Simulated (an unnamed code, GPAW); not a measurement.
# Polarisability and absorbance of two-dimensional VO2 (model structure), part 2 of 2

A sheet has no bulk dielectric constant, so the results for VO2 (model structure) are given per area. The structure is a model built here, which may or may not match a known phase. The cell is first relaxed with the unnamed code.

GPAW 26.7.0; DFT, PBE, plane-wave PAW (GPAW data sets), scalar-relativistic, RPA, optical limit.

So far: The structure; Relaxation.

### Step 3. Ground state

First the ground state: is it a metal or has it a gap?

This step: DFT, PBE, plane-wave PAW (GPAW data sets), scalar-relativistic, ground state (GPAW 26.7.0).

The cell differs from the one that the last finished run ended in (c 28.382 → 18.840 Å).

File gs.py:

```python
from ase import Atoms
from ase.dft.bandgap import bandgap
from gpaw import GPAW, PW, FermiDirac

atoms = Atoms(['V', 'O', 'O'],
              cell=[[2.882959925564, -0.000000003217, 0.000000000000],
                    [-1.441479959996, 2.496716535239, 0.000000000000],
                    [0.000000000000, 0.000000000000, 18.840477930000]],
              scaled_positions=[[0.333333333333, 0.666666666667, 0.500000000000],
                                [1.000000000000, 1.000000000000, 0.552934902100],
                                [0.666666666667, 0.333333333333, 0.447065097900]],
              pbc=[True, True, False])
atoms.set_initial_magnetic_moments([2.0, 0.0, 0.0])
atoms.calc = GPAW(mode=PW(450), xc='PBE', kpts={'size': (9, 9, 1), 'gamma': True},
                  occupations=FermiDirac(0.05), maxiter=150, txt='gs.txt')
print('energy (eV)', atoms.get_potential_energy())
print('Fermi level (eV)', atoms.calc.get_fermi_level())
print('valence electrons', atoms.calc.get_number_of_electrons())
print('gap (eV)', bandgap(atoms.calc, output=None)[0])
print('direct gap (eV)', bandgap(atoms.calc, direct=True, output=None)[0])
print('moments', atoms.get_magnetic_moments().round(3).tolist())
atoms.calc.write('gs.gpw')
```

On the command line:

```console
OMP_NUM_THREADS=1 python gs.py
```

Numbers of over 12 decimals in the logs are rounded to 6 here.

Output:

```text
__  _  _
 | _ |_)|_||  |
 |__||  | ||/\| - 26.7.0

Versions:
  Python: 3.12.14
  ASE:    3.29.0
  Numpy:  2.5.5
  Scipy:  1.18.1
  Libxc:  7.0.0

Input parameters:
  mode=PW(ecut=450.000000),
  kpts=MonkhorstPack(size=(9, 9, 1), gamma=True),
  maxiter=150,
  occupations=Occupations(name='fermi-dirac', width=0.05, fixmagmom=False),
  xc=XC(name='PBE')

Diagonalizing LCAO Hamiltonian
Converting LCAO to pw mode

           O

       V

          O

Atoms  # Å, Bohr magnetons
|   | symbol |        x |        y |         z |    initial magnetic moments |
| 0 |      V | 0.000000 | 1.664478 |  9.420239 | ( 0.0000,  0.0000,  2.0000) |
| 1 |      O | 1.441480 | 2.496717 | 10.417558 | ( 0.0000,  0.0000,  0.0000) |
| 2 |      O | 1.441480 | 0.832239 |  8.422920 | ( 0.0000,  0.0000,  0.0000) |

Unit cell  # Å
| periodic |         x |         y |         z |   lengths |     angles |
|      yes |  2.882960 | -0.000000 |  0.000000 |  2.882960 |  90.000000 |
|      yes | -1.441480 |  2.496717 |  0.000000 |  2.882960 |  90.000000 |
|       no |  0.000000 |  0.000000 | 18.840478 | 18.840478 | 120.000000 |

Number of symmetries: 6
Symmetry operations  # r_c * U_cc + t_c -> r_c
|   | kind |            matrix            |
| 0 |  σ   |  1, 1, 0,  0,-1, 0,  0, 0, 1 |
| 1 |  E   |  1, 0, 0,  0, 1, 0,  0, 0, 1 |
| 2 |  C3  |  0, 1, 0, -1,-1, 0,  0, 0, 1 |
| 3 |  σ   |  0,-1, 0, -1, 0, 0,  0, 0, 1 |
| 4 |  σ   | -1, 0, 0,  1, 1, 0,  0, 0, 1 |
| 5 |  C3  | -1,-1, 0,  1, 0, 0,  0, 0, 1 |

BZ-sampling:
  Number of BZ points: 81
  Number of IBZ points: 12

  Monkhorst-Pack size: [9, 9, 1]
  Monkhorst-Pack shift: [0, 0, 0]

K-points  # in reciprocal-cell coordinates
|     |                                coordinates |     weight |
|   0 | (  0.00000000,   0.00000000,   0.00000000) | 0.01234568 |
|   1 | (  0.11111111,   0.00000000,   0.00000000) | 0.07407407 |
|   2 | (  0.22222222,  -0.11111111,   0.00000000) | 0.07407407 |
|   3 | (  0.22222222,   0.00000000,   0.00000000) | 0.07407407 |
|   4 | (  0.33333333,  -0.11111111,   0.00000000) | 0.14814815 |
|   5 | (  0.33333333,   0.00000000,   0.00000000) | 0.07407407 |
|   6 | (  0.33333333,   0.33333333,   0.00000000) | 0.02469136 |
|   7 | (  0.44444444,  -0.22222222,   0.00000000) | 0.07407407 |
|   8 | (  0.44444444,  -0.11111111,   0.00000000) | 0.14814815 |
|   9 | (  0.44444444,   0.00000000,   0.00000000) | 0.07407407 |
| ... |                                            |            |
|  11 | (  0.44444444,   0.44444444,   0.00000000) | 0.07407407 |

Plane wave coefficients: 2979
Cutoff: 450.000000 eV

Spin-components: 2 (collinear spins)
Bands:           21
Projectors:      16
Spin-degeneracy: 1
Datatype:        complex128

Parallelization:
  kpt:    1
  domain: 1
  band:   1

Density:
  Valence electrons: 25.0
  Components: 2
  Grid points: [15 15 96]
  Charge: 0.0  # |e|

Potential:
  Grid points: [15 15 96]

species:
  V:
    name:    Vanadium
    id:
    Z:       23.0
    valence: 13
    core:    10
    charge:  0.0  # [|e|]
    compensation charges:
      type: gauss
      rc: 0.37  # [Å]
      lmax: 2
    cutoffs:
      filter: 2.14  # [Å]
      core: 0.96  # [Å]
    projectors
    | kind |    occ | energy [eV] | rcut [Å] |
    |   3s |  2.000 |     -70.222 |    1.254 |
    |   4s |  2.000 |      -4.702 |    1.254 |
    |   3p |  6.000 |     -44.043 |    1.281 |
    |   4p |  0.000 |      -1.444 |    1.281 |
    |   3d |  3.000 |      -5.164 |    1.169 |
    |    d |        |      22.047 |    1.169 |

    Using partial waves for V as LCAO basis

  O:
    name:    Oxygen
    id:
    Z:       8.0
    valence: 6
    core:    2
    charge:  0.0  # [|e|]
    compensation charges:
      type: gauss
      rc: 0.21  # [Å]
      lmax: 2
    cutoffs:
      filter: 1.17  # [Å]
      core: 0.83  # [Å]
    projectors
    | kind |    occ | energy [eV] | rcut [Å] |
    |   2s |  2.000 |     -23.961 |    0.688 |
    |   2p |  4.000 |      -9.029 |    0.598 |
    |    s |        |       3.251 |    0.688 |
    |    p |        |      18.182 |    0.598 |
    |    d |        |       0.000 |    0.619 |

    Using partial waves for O as LCAO basis

Reference energy: -29902.200164  # eV

eigensolver:
  PPCG
  Converge bands: occupied
  niter=2

density mixing:
  MSR1-Mixer
  Pratt-step length: 0.05
  Maximum mixing coefficient: 0.75
  Old densities: 10
  SVD Regularization: 0.005
  Good broyden scale: 1.0
  Trust region scale: 1.0
  Backstep threshold: 4.0
  History deletion threshold: 6.0
  Fourier metric: weight=20.0, sigma=0.015

occupation numbers:
  Fermi-Dirac:
    width: 0.0500  # eV

poisson solver:
  ecut: 3600.000000  # eV

xc functional:
  name: PBE with 2 nearest neighbor stencil

convergence criteria:
- Maximum [total energy] change in last 3 cyles: 0.0005 eV / valence electron
- Maximum integral of absolute [dens]ity change: 0.0001 electrons / valence electron
- Maximum integral of absolute [eigenst]ate change: 4e-08 eV^2 / valence electron
maximum number of iterations: 150

SCF iterations
|iter     |      energy | eigst |  dens |  magmom |
|iter:   1||  -26.687056 | +0.26 |       |  +2.0013|
|iter:   2||  -25.422523 | -1.22 | -0.74 |  +1.9512|
|iter:   3||  -23.716714 | -0.63 | -0.81 |  +1.5659|
|iter:   4||  -23.595784 | -1.50 | -1.19 |  +1.4116|
|iter:   5||  -23.588472 | -2.07 | -1.34 |  +1.1303|
|iter:   6||  -23.588185c| -2.90 | -1.84 |  +1.0103|
|iter:   7||  -23.588967c| -3.83 | -2.49 |  +0.9981|
|iter:   8||  -23.589233c| -4.24 | -2.80 |  +0.9973|
|iter:   9||  -23.589247c| -5.03 | -3.37 |  +0.9997|
|iter:  10||  -23.589246c| -5.92 | -3.80 |  +1.0001|
|iter:  11||  -23.589246c| -6.55 | -4.49c|  +1.0000|
|iter:  12||  -23.589246c| -7.22 | -5.14c|  +1.0000|
|iter:  13||  -23.589245c| -7.60c| -5.67c|  +1.0000|

Converged in 13 steps
Energy contributions relative to reference atoms: (reference = -29902.200164)

Energy contributions:
  Kinetic:           6.958007
  Coulomb:         -10.138033
  Zero:              0.022121
  External:          0.000000
  Xc:              -20.424067
  Entropy:          -0.014548
  Spinorbit:         0.000000
  ----------------------------
  Free energy:     -23.596520
  Extrapolated:    -23.589245

dipole moment: (-6.030401, -5.919398, 0.000004)  # |e|*Ang

Total magnetic moment: (0.000000, 0.000000, 0.999989)

Local magnetic moments
|        x |        y |         z |
| 0.000000 | 0.000000 |  0.959804 |  # V    0
| 0.000000 | 0.000000 | -0.014318 |  # O    1
| 0.000000 | 0.000000 | -0.014318 |  # O    2

Fermi level: -3.612
Eigenvalues  # (at kpt = [0.000, 0.000, 0.000])
| band index |      eig [eV] | occ [0-1] |      eig [eV] | occ [0-1] |
|          0 |       -69.767 |     1.000 |       -68.723 |     1.000 |
|        ... |               |           |               |           |
|          5 |       -21.837 |     1.000 |       -21.848 |     1.000 |
|          6 |        -9.844 |     1.000 |        -9.552 |     1.000 |
|          7 |        -9.445 |     1.000 |        -9.247 |     1.000 |
|          8 |        -9.444 |     1.000 |        -9.247 |     1.000 |
|          9 |        -6.419 |     1.000 |        -6.419 |     1.000 |
|         10 |        -5.793 |     1.000 |        -5.837 |     1.000 |
|         11 |        -5.792 |     1.000 |        -5.837 |     1.000 |
|         12 |        -4.307 |     1.000 |        -3.180 |     0.000 |
|         13 |        -4.306 |     1.000 |        -3.178 |     0.000 |
|         14 |        -2.506 |     0.000 |        -1.406 |     0.000 |
|         15 |         0.231 |     0.000 |         0.615 |     0.000 |
|         16 |         0.231 |     0.000 |         0.616 |     0.000 |
|         17 |         2.016 |     0.000 |         2.078 |     0.000 |
|         18 |         2.506 |     0.000 |         2.519 |     0.000 |
|         19 |         2.897 |     0.000 |         2.919 |     0.000 |
|         20 |         3.985 |     0.000 |         4.006 |     0.000 |

No gap
No difference between direct/indirect transitions
vacuum-level: 2.922  # V

--- standard output ---
energy (eV) -23.589245
Fermi level (eV) -3.612493
valence electrons 25.0
gap (eV) 0.0
direct gap (eV) 0.0
moments [0.96, -0.014, -0.014]
```

This step gave:

| Item | Value |
| --- | --- |
| energy | -23.59 eV |
| Fermi energy | -3.612 eV |
| electrons | 25 |
| site moments | 0.96, -0.014, -0.014 μB |

There are states at the Fermi level within the smearing, so the occupations stay smeared and the carriers get a Drude term.

### Step 4. Bands for the response

At the fixed density, many empty bands are solved on the mesh of the response, since the spectrum sums over them.

This step: DFT, PBE, plane-wave PAW (GPAW data sets), scalar-relativistic, bands at fixed density (GPAW 26.7.0).

File nscf.py:

```python
from ase.dft.bandgap import bandgap
from gpaw import GPAW, FermiDirac

calc = GPAW('gs.gpw').fixed_density(kpts={'size': (30, 30, 1), 'gamma': True}, nbands=48, convergence={'bands': 42},
                                    occupations=FermiDirac(0.05), txt='nscf.txt')
print('gap (eV)', bandgap(calc, output=None)[0])
print('direct gap (eV)', bandgap(calc, direct=True, output=None)[0])
print('top band over the Fermi level (eV)', min(calc.get_eigenvalues(kpt=k)[41] for k in range(len(calc.get_ibz_k_points()))) - calc.get_fermi_level())
calc.write('full.gpw', mode='all')
```

On the command line:

```console
OMP_NUM_THREADS=1 python nscf.py
```

Output:

```text
Diagonalizing LCAO Hamiltonian
Converting LCAO to pw mode
convergence criteria:
- Maximum integral of absolute [eigenst]ate change: 4e-08 eV^2 / valence electron
maximum number of iterations: 150

SCF iterations
|iter     |      energy | eigst |  dens |  magmom |
|iter:   1||             | +3.36 |       |  +1.0000|
|iter:   2||             | +2.06 |       |  +1.0000|
|iter:   3||             | +1.23 |       |  +1.0000|
|iter:   4||             | +0.26 |       |  +1.0000|
|iter:   5||             | -0.63 |       |  +1.0000|
|iter:   6||             | -1.52 |       |  +1.0000|
|iter:   7||             | -2.27 |       |  +1.0000|
|iter:   8||             | -2.96 |       |  +1.0000|
|iter:   9||             | -3.52 |       |  +1.0000|
|iter:  10||             | -4.04 |       |  +1.0000|
|iter:  11||             | -4.48 |       |  +1.0000|
|iter:  12||             | -4.91 |       |  +1.0000|
|iter:  13||             | -5.30 |       |  +1.0000|
|iter:  14||             | -5.76 |       |  +1.0000|
|iter:  15||             | -6.15 |       |  +1.0000|
|iter:  16||             | -6.60 |       |  +1.0000|
|iter:  17||             | -6.93 |       |  +1.0000|
|iter:  18||             | -7.44c|       |  +1.0000|
SCF steps: 18
  __  _  _
 | _ |_)|_||  |
 |__||  | ||/\| - 26.7.0

Versions:
  Python: 3.12.14
  ASE:    3.29.0
  Numpy:  2.5.5
  Scipy:  1.18.1
  Libxc:  7.0.0

Input parameters:
  mode=PW(ecut=450.000000),
  convergence={'bands': 42},
  gpts=array([15, 15, 96]),
  kpts=MonkhorstPack(size=(30, 30, 1), gamma=True),
  maxiter=150,
  nbands=48,
  occupations=Occupations(name='fermi-dirac', width=0.05, fixmagmom=False),
  parallel={},
  xc=XC(name='PBE')

--- standard output ---
gap (eV) 0.0
direct gap (eV) 0.0
top band over the Fermi level (eV) 19.703406
```

### Step 5. Dielectric function, RPA

Local fields let the induced charge screen the field inside the cell, which as a rule lowers ε, most along directions where the density is uneven.

This step: DFT, PBE, plane-wave PAW (GPAW data sets), scalar-relativistic, RPA, optical limit (GPAW 26.7.0).

File df.py:

```python
from gpaw.response.df import DielectricFunction

df = DielectricFunction('full.gpw', frequencies={'type': 'nonlinear', 'domega0': 0.03, 'omega2': 8},
                        ecut=50,
                        eta=0.1,
                        nbands=42,
                        truncation='2D',
                        rate=0.2,
                        txt='df.txt')
for direction in ['x', 'z']:
    df.get_polarizability(xc='RPA', direction=direction, filename=f'df_{direction}.csv')
```

On the command line:

```console
OMP_NUM_THREADS=1 python df.py
```

Output:

```text
Using integrator: PointIntegrator
NonLinearFrequencyDescriptor(from 0.000 to 94.979 eV, 536 points)
Nonperiodic BCs:  [False False  True]
Using integrator: PointIntegrator
NonLinearFrequencyDescriptor(from 0.000 to 94.979 eV, 536 points)
Nonperiodic BCs:  [False False  True]
Using integrator: PointIntegrator

Calculating chi0 body with:
    Ground state adapter containing:
    Number of spins: 2
    Number of kpoints: 900
    Number of irreducible kpoints: 91
    Number of completely occupied states: 12
    Number of partially occupied states: 15

    Linear response parametrization:
    q_c: [0.0, 0.0, 0.0]
    Number of frequency points: 536
    Planewave cutoff: 50.0
    Number of bands: 42
    Number of planewaves: 111
    Broadening (eta): 0.1

Integrating chi0 body.

Symmetries of q_c:
    Direct symmetries (Uq -> q): 6
    Indirect symmetries (TUq -> q): 6
In total 12 allowed symmetries.

91 groups of equivalent kpoints. 89.888889% reduction.

Integral kind: spectral function

Calculating chi0 optical extensions with:
    Ground state adapter containing:
    Number of spins: 2
    Number of kpoints: 900
    Number of irreducible kpoints: 91
    Number of completely occupied states: 12
    Number of partially occupied states: 15

    Linear response parametrization:
    Number of frequency points: 536
    Planewave cutoff: 50.0
    Number of bands: 42
    Number of planewaves: 111
    Broadening (eta): 0.1
Integrating chi0 head and wings.

Symmetries of q_c:
    Direct symmetries (Uq -> q): 6
    Indirect symmetries (TUq -> q): 6
In total 12 allowed symmetries.

91 groups of equivalent kpoints. 89.888889% reduction.

Integral kind: spectral function wings

Calculating drude chi0 with:
    Number of frequency points:536
    Plasma frequency decay rate: 0.2 eV

    Ground state adapter containing:
    Number of spins: 2
    Number of kpoints: 900
    Number of irreducible kpoints: 91
    Number of completely occupied states: 12
    Number of partially occupied states: 15

Symmetries of q_c:
    Direct symmetries (Uq -> q): 6
    Indirect symmetries (TUq -> q): 6
In total 12 allowed symmetries.

91 groups of equivalent kpoints. 89.888889% reduction.

Integral kind: intraband
Plasma frequency:
[[0.9 -0.j 0.  -0.j 0.  +0.j]
 [0.  -0.j 0.9 -0.j 0.  +0.j]
 [0.  -0.j 0.  +0.j 0.05+0.j]]
```

Numbers from this step:

| Item | Value |
| --- | --- |
| strongest absorbance peak | 6.560 eV |
| peak absorbance | 12.40 % |

The absorbance of the free sheet, E ∥ x by photon energy; read off at these points:

```csv
photon energy (eV),"absorbance of the free sheet, E ∥ x (%)"
0.9,3.12
1.0,2.49
2.0,0.320
3.0,2.10
4.0,5.57
5.0,5.96
6.0,9.97
6.5,12.3
7.0,10.7
8.0,5.40
9.0,3.89
10.0,1.89
11.0,1.30
12.0,1.49
13.0,1.89
14.0,2.22
15.0,3.44
16.0,4.18
17.0,4.55
18.0,5.03
19.0,6.08
19.3,7.00
```

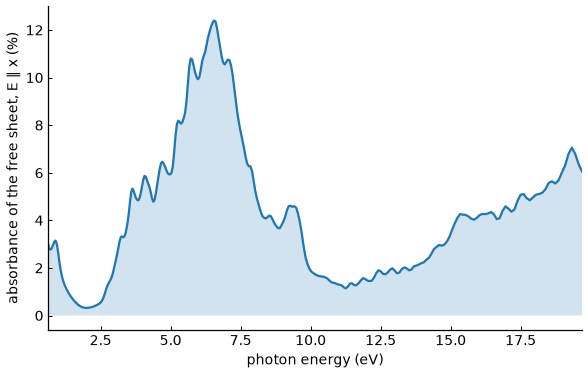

Absorbance of the free sheet, E ∥ x, plotted against photon energy.

The Im polarisability per area has structure finer than the step of the table below, so its rows give means over 1 eV, whole bins alone (the curve runs from 0.619 to 19.7 eV). Peaks (eV: height): E ∥ x 3.6: 2.44, 5.7: 3.34, 6.5: 3.41, 19.3: 0.618; E ∥ z 8.6: 0.0654, 12.3: 0.263, 16.0: 0.168.

Table of Im polarisability per area by photon energy; means over each step:

```csv
photon energy (eV),E ∥ x (Å),E ∥ z (Å)
2,0.344,0.00137
3,1.14,0.00613
4,2.16,0.00902
5,2.30,0.00730
6,3.12,0.0136
7,2.67,0.0175
8,1.16,0.0262
9,0.758,0.0574
10,0.387,0.0340
11,0.195,0.0771
12,0.202,0.205
13,0.231,0.138
14,0.263,0.116
15,0.383,0.148
16,0.430,0.159
17,0.429,0.127
18,0.469,0.110
19,0.545,0.122
```

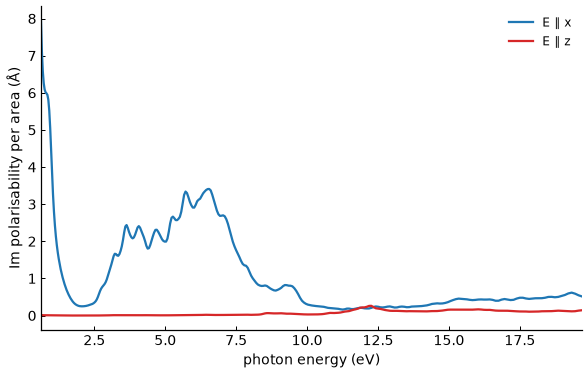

Im polarisability per area, plotted against photon energy.

Table of Re polarisability per area by photon energy:

```csv
photon energy (eV),E ∥ x (Å),E ∥ z (Å)
1,-2.53,0.206
2,1.15,0.213
3,2.66,0.222
4,1.80,0.220
5,1.48,0.225
6,0.562,0.237
7,-0.994,0.242
8,-1.38,0.256
9,-0.708,0.254
10,-0.777,0.264
11,-0.411,0.320
12,-0.195,0.299
13,-0.0978,0.192
14,0.0346,0.212
15,0.119,0.233
16,0.0255,0.195
17,0.0113,0.177
18,0.00225,0.205
19,-0.00209,0.214
```

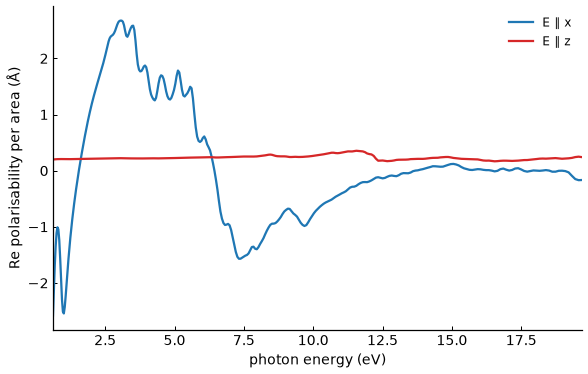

Re polarisability per area against photon energy.

### Step 6. Outcome

```json
{
 "strongest absorbance peak": "6.56 eV",
 "peak absorbance": "12.4 %"
}
```

In words: At this level (PBE, RPA) the VO2 sheet is metallic or nearly so and absorbs 0.4 % of green light at normal incidence. In the base run the highest peak of the absorbance, the carriers’ rise at the lowest energies apart, is 12.4 % of normally incident light, at 6.56 eV (E ∥ x, up to 20 eV). The carriers' damping of 0.2 eV is typed, not computed; it shapes the response at the lowest energies. The magnetic state comes from one start and need not be the lowest. The sum runs over mesh points, so small or evenly spaced maxima can still be ripples of the mesh. The curves end at 20 eV, about where the summed bands run out. GPAW gives the polarisability directly, with the Coulomb interaction cut off across the sheet. In this version of GPAW the matrix elements of the optical limit are incomplete, which can lower ε − 1 by up to a tenth where first-row anions or d states rule, and shift it by more in d metals. GPAW's carrier term has the form −ωp²/(ω + i·rate)², which damps like twice the rate and fails at low energy, so the curves leave the lowest energies out.

[Machine, clock and banner lines and Python warnings are left out of the logs.]

[Logs are printed without paths, hosts, clocks, repeated set-up lines and the standing remarks that a program may print on its own settings, such as how far it seeks lower states.]

[Hosts, paths, dates, database ids (printed as entryN), source tags and the programs' standing remarks are cut or masked in the printed files.]
